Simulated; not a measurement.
**Geometry relaxation of Ru₅C (part 1 of 2)**

The run: geometry relaxation of Ru₅C (slab, 6 atoms in the cell). Method and program: DFT LDA, scalar-relativistic, plane waves, PAW, PAW set soft_1, no spin polarisation.

The structure derives from an entry of the Crystallography Open Database. The input holds or restrains some coordinates. Forces given for the steps count only the free coordinates.

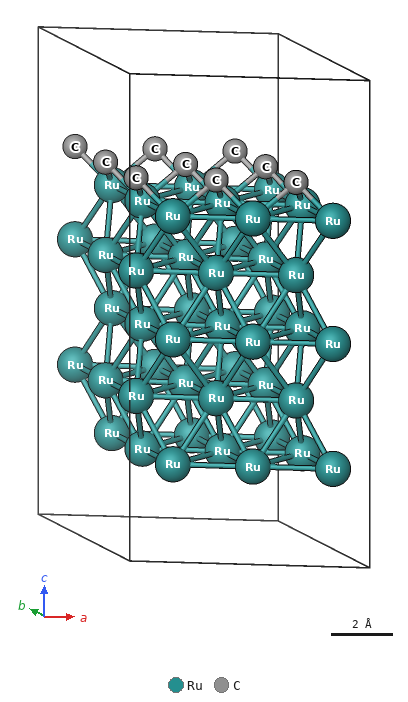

**Figure 1.** The input geometry (ball-and-stick view of the 3 × 3 repeat of the cell, with the vacuum cut short, seen slightly off an axis). An atom can appear more than once, as a periodic image.

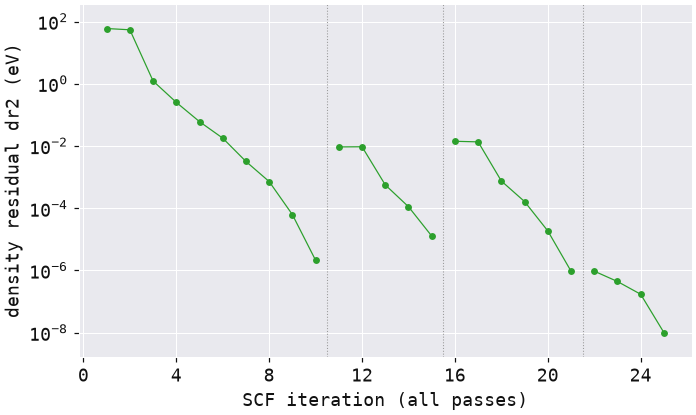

**Figure 2.** Convergence of the self-consistent field: density residual dr2 against the SCF iteration. The dotted lines part the SCF passes of the relaxation: geometry steps, rejected trials and re-solves on a re-selected basis. The passes take 10, 5, 6 and 4 iterations.

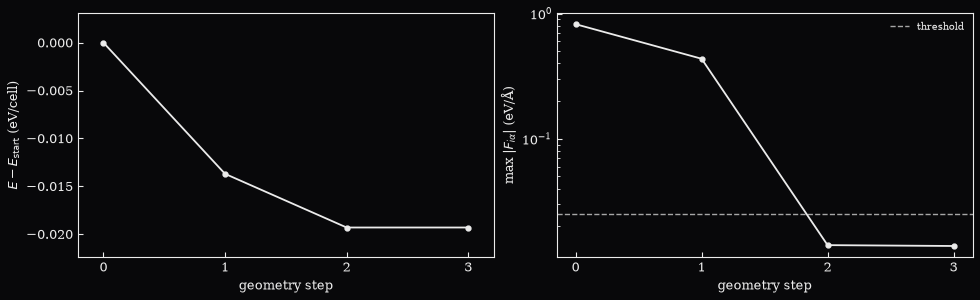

**Figure 3.** Progress of the restrained relaxation, step by step (the first geometry is step 0 here and step 1 in the log).

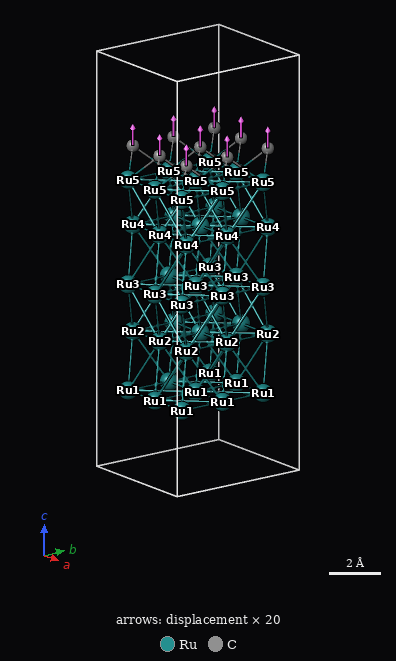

**Figure 4.** The starting structure with the displacements as pink arrows, magnified 20 times (ball-and-stick view of the 3 × 3 repeat of the cell, with the vacuum cut short, seen slightly off an axis). The energy falls by 19.3 meV per cell of the calculation in 3 geometry steps. Largest force component: 0.82 eV/Å at the start, 0.014 eV/Å at the end. C6 moves most: 0.047 Å. Ru stays in place. The cell doesn't change. Distances before and after: Ru5–C6 1.896 → 1.923 Å. (Atoms are counted from 1 in the order of the input.)

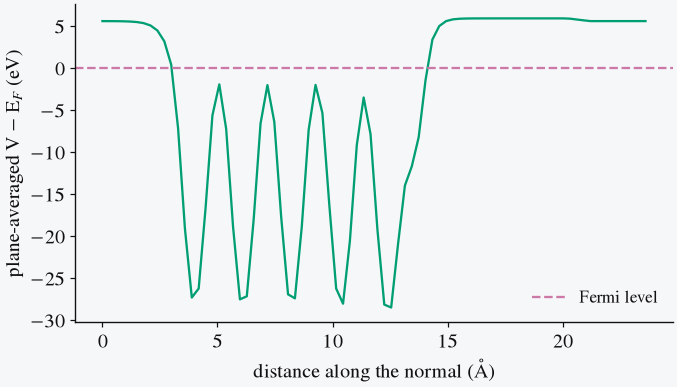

**Figure 5.** Plane average of the electrostatic potential energy of an electron across the cell, from the Fermi level. The vacuum level lies 5.89 eV above the Fermi level on the upper side and 5.57 eV on the lower.

These pictures come from the run below.

## Input
```yaml
crystal:
  lattice:
    - [2.6740588489, 0.0, 0.0]
    - [-1.3370294244, 2.3158028943, 0.0]
    - [0.0, 0.0, 23.8999248192]
  atoms:
    - { symbol: Ru, position: [0.6666666667, 0.3333333333, 0.1673645432] }
    - { symbol: Ru, position: [0.3333333333, 0.6666666667, 0.2557907834] }
    - { symbol: Ru, position: [0.6666666667, 0.3333333333, 0.3443582823] }
    - { symbol: Ru, position: [0.3333333333, 0.6666666667, 0.4334512803] }
    - { symbol: Ru, position: [0.6666666667, 0.3333333333, 0.5188269383] }
    - { symbol: C, position: [1.3333333333, 0.6666666667, 0.5648521877] }
basis:
  ecutwfc: 420
kpoints:
  mp_grid: { grid: [12, 12, 1] }
hamiltonian:
  xc: lda
  pseudopotentials: { kind: paw, paw: { folder: soft_1 } }
scf:
  occupations: { method: gaussian, width: 0.1 }
output:
  forces: true
  eigenvalues: true
relax:
  adjacent_minimum: "off"
  f_tol: 0.025
  max_steps: 16
  constraints: [{ sites: [0, 1, 2, 3, 4] }, { sites: [5], fix: xy }]
efield:
  axis: 3
  dipole_correction: true
  ramp_width: 0.04
```

Launch command:
```bash
dft run input.yaml --threads 1 --pin off --max-ram 3072MiB --backend cpu --events-out ev --progress --plain --runs-dir out
```

## Log
```
Warning: [file] the record states the generating functional pbe (its physics header spells it `PBE`), which answers neither for hamiltonian.xc's functional nor for the lda family's — results may be inconsistent (PPs are generated against a specific XC)
Warning: [file] the record states the generating functional pbe (its physics header spells it `PBE`), which answers neither for hamiltonian.xc's functional nor for the lda family's — results may be inconsistent (PPs are generated against a specific XC)
Engine: dft, aarch64-unknown-linux-gnu
Pseudopotentials: kind: paw
Pseudopotential: Ru, paw, valence charge 16, recommended cutoff 420 eV (normal), [file]
Pseudopotential: C, paw, valence charge 4, recommended cutoff 420 eV (normal), [file]
Functional definition: SPW92
  exchange = slater_x
  correlation = pw_c
Crystal: 6 atoms, lattice volume = 148.003 Å³
Basis set: ecut = 420 eV, 2953 PW (Γ)
Bands: 51, of which v1, the nominal top of the filled ones, is band 42 counted from 1 (41 counted from 0)
Symmetry: 6 space group operations
Space group: P3m1 (ITA 156), of the structure as read, at distance tolerance 5.3e-5 Å
k-points: 19 of 144 (time reversal used)
Non-local potential: Ru, projectors of the file, l = 0: 3, l = 1: 2, l = 2: 2, l = 3: 1
Non-local potential: C, projectors of the file, l = 0: 2, l = 1: 2, l = 2: 1
PAW form: soft (Blöchl's): semilocal exchange-correlation on the pseudo side does not see the compensation charge
PAW frozen core: Ru, regenerated for the run's functional, and the local potential with it (the file was generated under x = pbe(κ = 0.804, μ = 0.2195149727645171), c = pbe(β = 0.06672455060314922))
PAW frozen core: C, regenerated for the run's functional, and the local potential with it (the file was generated under x = pbe(κ = 0.804, μ = 0.2195149727645171), c = pbe(β = 0.06672455060314922))
PAW one-centre angular grid: Ru, 590 points (default); XC on 64 Gauss nodes
PAW one-centre angular grid: C, 110 points (default); XC on 64 Gauss nodes
Initial density: superposition of atomic densities (neutral atoms: chi_scale 0, normalization atom)
Initial wavefunctions: pseudopotential atomic-orbital guess
Functional: x = slater, c = lda
SCF iter   1: F=—  HF=-29035.851504 eV  |F-HF|=—  |Δ(HF+E_count)|=         —  Δρ=1.19e-1  dr2=5.98e1  ethr=3.10e-3  p=0.000 e·Å  D=7.23e-6 V/Å  ΔV_dip=-0.00 eV  dr2_dipole=3.20e1  V_vac-E_F(+/−)=6.56/6.56 eV  ⟨swp⟩=9.5  Hψ=4749  notcnv=0
efield: sawtooth ramp at fractional position 0.8461 (placed from the atoms, in the widest stretch of the axis that holds none; the zero of the levels goes with the place), width 0.0400; the density the first Hamiltonian is built on has a dipole p = 0.000 e·Å; the dipole correction subtracts the counter field D = 7.23e-6 V/Å, which shifts the + side's vacuum level by -0.00 eV against the − side's; the planar-averaged density in the ramp window peaks in size at 9.3e-6 e/Å³
preconditioner: auto → LDOS  [metal: Δε(μ)=0.035 eV  Ē_g=6.268 eV  σ=0.100 eV  W_gap=0.20  n_scr=18 (ndim 8)  ℏωp=20.2 eV  f_vac=0.472  D(μ)=2.97/eV (n_scr^D=14)  β→1.0]
SCF iter   2: F=—  HF=-29038.234921 eV  |F-HF|=—  |Δ(HF+E_count)|=    2.38e0  Δρ=1.43e-1  dr2=5.44e1  ethr=3.10e-3  p=-0.063 e·Å  D=-7.71e-2 V/Å  ΔV_dip=1.84 eV  dr2_dipole=9.57e0  V_vac-E_F(+/−)=7.87/6.03 eV  ⟨swp⟩=4.2  Hψ=2747  notcnv=0  defer=32
SCF iter   3: F=—  HF=-29030.363788 eV  |F-HF|=—  |Δ(HF+E_count)|=    7.87e0  Δρ=2.21e-2  dr2=1.23e0  ethr=3.10e-3  p=-0.009 e·Å  D=-1.09e-2 V/Å  ΔV_dip=0.26 eV  dr2_dipole=5.08e-4  V_vac-E_F(+/−)=6.08/5.82 eV  ⟨swp⟩=3.2  Hψ=2585  notcnv=0  defer=30
SCF iter   4: F=—  HF=-29030.234501 eV  |F-HF|=—  |Δ(HF+E_count)|=   1.29e-1  Δρ=5.11e-3  dr2=2.53e-1  ethr=1.46e-3  p=-0.001 e·Å  D=-1.44e-3 V/Å  ΔV_dip=0.03 eV  dr2_dipole=1.22e-1  V_vac-E_F(+/−)=5.73/5.70 eV  ⟨swp⟩=2.5  Hψ=1570  notcnv=0  defer=31
SCF iter   5: F=—  HF=-29030.221501 eV  |F-HF|=—  |Δ(HF+E_count)|=   1.30e-2  Δρ=2.46e-3  dr2=6.07e-2  ethr=3.01e-4  p=-0.001 e·Å  D=-8.21e-4 V/Å  ΔV_dip=0.02 eV  dr2_dipole=3.65e-2  V_vac-E_F(+/−)=5.66/5.64 eV  ⟨swp⟩=2.1  Hψ=1480  notcnv=0  defer=31
SCF iter   6: F=—  HF=-29030.219454 eV  |F-HF|=—  |Δ(HF+E_count)|=   2.05e-3  Δρ=1.33e-3  dr2=1.79e-2  ethr=7.22e-5  p=-0.002 e·Å  D=-2.15e-3 V/Å  ΔV_dip=0.05 eV  dr2_dipole=1.09e-2  V_vac-E_F(+/−)=5.65/5.60 eV  ⟨swp⟩=2.0  Hψ=1204  notcnv=0  defer=31
SCF iter   7: F=—  HF=-29030.218896 eV  |F-HF|=—  |Δ(HF+E_count)|=   5.58e-4  Δρ=6.13e-4  dr2=3.19e-3  ethr=2.13e-5  p=-0.004 e·Å  D=-5.29e-3 V/Å  ΔV_dip=0.13 eV  dr2_dipole=1.54e-3  V_vac-E_F(+/−)=5.69/5.56 eV  ⟨swp⟩=1.7  Hψ=1144  notcnv=0  defer=31
SCF iter   8: F=—  HF=-29030.218802 eV  |F-HF|=—  |Δ(HF+E_count)|=   9.44e-5  Δρ=3.02e-4  dr2=7.20e-4  ethr=3.80e-6  p=-0.005 e·Å  D=-6.20e-3 V/Å  ΔV_dip=0.15 eV  dr2_dipole=3.08e-4  V_vac-E_F(+/−)=5.72/5.57 eV  ⟨swp⟩=1.7  Hψ=1240  notcnv=0  defer=30
SCF iter   9: F=—  HF=-29030.218789 eV  |F-HF|=—  |Δ(HF+E_count)|=   1.30e-5  Δρ=1.22e-4  dr2=6.24e-5  ethr=8.57e-7  p=-0.006 e·Å  D=-6.92e-3 V/Å  ΔV_dip=0.17 eV  dr2_dipole=1.12e-5  V_vac-E_F(+/−)=5.74/5.57 eV  ⟨swp⟩=1.7  Hψ=1027  notcnv=0  defer=30
SCF iter  10: F=-29030.218787 eV  HF=-29030.218788 eV  |F-HF|=7.45e-7  |Δ(HF+E_count)|=   1.20e-6  Δρ=3.32e-5  dr2=2.12e-6  ethr=1.86e-8  p=-0.006 e·Å  D=-7.45e-3 V/Å  ΔV_dip=0.18 eV  dr2_dipole=2.35e-7  V_vac-E_F(+/−)=5.75/5.57 eV  ⟨swp⟩=15.3  Hψ=4896  notcnv=0
SCF 1 converged in 10 iterations: F = -29030.218787 eV  dr2 = 2.12e-6
  greatest PAW one-centre occupation: 1.000 electrons in one spin orbital (limit 2), on the Ru atom at site 4 (counted from 0), in its partial waves of l = 0
relax step   1: F+E_penalty+E_count = -29030.21878682 eV  Δ(F+E_penalty+E_count) = +0.000e0 eV  max|allowed force component| = 8.224e-1 eV/Å  Δτ_max = 0.0000 Å  (10 SCF iters, dr2 threshold 1.56e-5 eV, accepted)
Initial density: handed on by an earlier stage of this run
Initial wavefunctions: those handed on with the density
iter 1 solved again at ethr=1.08e-5 eV; its pass at ethr=3.10e-3 eV (dr2=9.07e-3 eV) is discarded
SCF iter   1: F=—  HF=-29030.233615 eV  |F-HF|=—  |Δ(HF+E_count)|=         —  Δρ=1.48e-3  dr2=9.36e-3  ethr=1.08e-5  p=-0.006 e·Å  D=-7.45e-3 V/Å  ΔV_dip=0.18 eV  dr2_dipole=5.18e-3  V_vac-E_F(+/−)=5.76/5.58 eV  ⟨swp⟩=2.0  Hψ=2717  notcnv=0  defer=31
efield: sawtooth ramp at fractional position 0.8461 (handed on by an earlier solve), width 0.0400; the density the first Hamiltonian is built on has a dipole p = -0.006 e·Å; the dipole correction subtracts the counter field D = -7.45e-3 V/Å, which shifts the + side's vacuum level by +0.18 eV against the − side's; the planar-averaged density in the ramp window peaks in size at 9.7e-6 e/Å³
preconditioner: auto → LDOS  [metal: Δε(μ)=0.019 eV  Ē_g=5.721 eV  σ=0.100 eV  W_gap=0.10  n_scr=18 (ndim 8)  ℏωp=20.2 eV  f_vac=0.477  D(μ)=4.67/eV (n_scr^D=18)  β→1.0]
SCF iter   2: F=—  HF=-29030.233550 eV  |F-HF|=—  |Δ(HF+E_count)|=   6.51e-5  Δρ=1.46e-3  dr2=9.47e-3  ethr=1.08e-5  p=-0.008 e·Å  D=-9.86e-3 V/Å  ΔV_dip=0.24 eV  dr2_dipole=2.05e-3  V_vac-E_F(+/−)=5.81/5.57 eV  ⟨swp⟩=2.4  Hψ=1364  notcnv=0  defer=31
SCF iter   3: F=—  HF=-29030.232548 eV  |F-HF|=—  |Δ(HF+E_count)|=   1.00e-3  Δρ=3.14e-4  dr2=5.63e-4  ethr=1.08e-5  p=-0.008 e·Å  D=-9.61e-3 V/Å  ΔV_dip=0.23 eV  dr2_dipole=2.52e-4  V_vac-E_F(+/−)=5.80/5.57 eV  ⟨swp⟩=2.4  Hψ=1314  notcnv=0  defer=31
SCF iter   4: F=—  HF=-29030.232509 eV  |F-HF|=—  |Δ(HF+E_count)|=   3.90e-5  Δρ=1.17e-4  dr2=1.12e-4  ethr=6.71e-7  p=-0.008 e·Å  D=-1.01e-2 V/Å  ΔV_dip=0.24 eV  dr2_dipole=3.10e-5  V_vac-E_F(+/−)=5.81/5.57 eV  ⟨swp⟩=3.0  Hψ=1646  notcnv=0  defer=31
SCF iter   5: F=-29030.232488 eV  HF=-29030.232501 eV  |F-HF|=1.31e-5  |Δ(HF+E_count)|=   8.06e-6  Δρ=4.51e-5  dr2=1.28e-5  ethr=5.03e-8  p=-0.008 e·Å  D=-1.02e-2 V/Å  ΔV_dip=0.24 eV  dr2_dipole=3.09e-6  V_vac-E_F(+/−)=5.81/5.57 eV  ⟨swp⟩=11.4  Hψ=5219  notcnv=0
SCF 2 converged in 5 iterations: F = -29030.232488 eV  dr2 = 1.28e-5
relax step   2: F+E_penalty+E_count = -29030.23248777 eV  Δ(F+E_penalty+E_count) = -1.370e-2 eV  max|allowed force component| = 4.355e-1 eV/Å  Δτ_max = 0.0218 Å  (5 SCF iters, dr2 threshold 4.23e-5 eV, accepted)
```

Run time: a run of the LDA relaxation behind this (6 atoms in its input) took 63 s of wall time on one thread of Arm Neoverse V2, with a peak memory of 0.38 GiB. The host was shared, and the program was a development build.
